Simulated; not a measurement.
# Atomic motion in the optical modes of Sn

Sn, tetragonal, space group I4₁/amd (No. 141), a = 5.884 Å and c = 3.187 Å. The arrows show how the atoms move in one of the vibrations at the zone centre; half a period later all arrows turn round. Modes computed with r²SCAN by linear response (a plane-wave cutoff of 500 eV and 20 × 20 × 20 k-points), at the computed lattice constants.

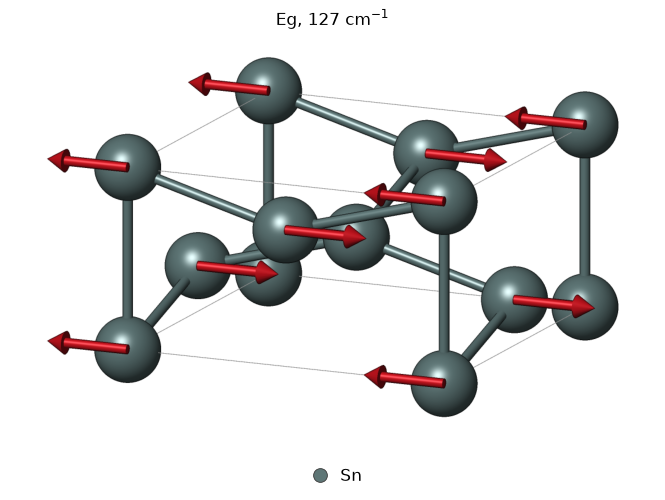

The Eg mode at 127 cm⁻¹ is twofold, so the motion can also point elsewhere.

Measured cost: 10 min on 4 threads of Arm Neoverse V2, shared host (DFPT phonons, r2SCAN, Sn, 2 atoms, k-mesh 20×20×20, cutoff 500 eV).
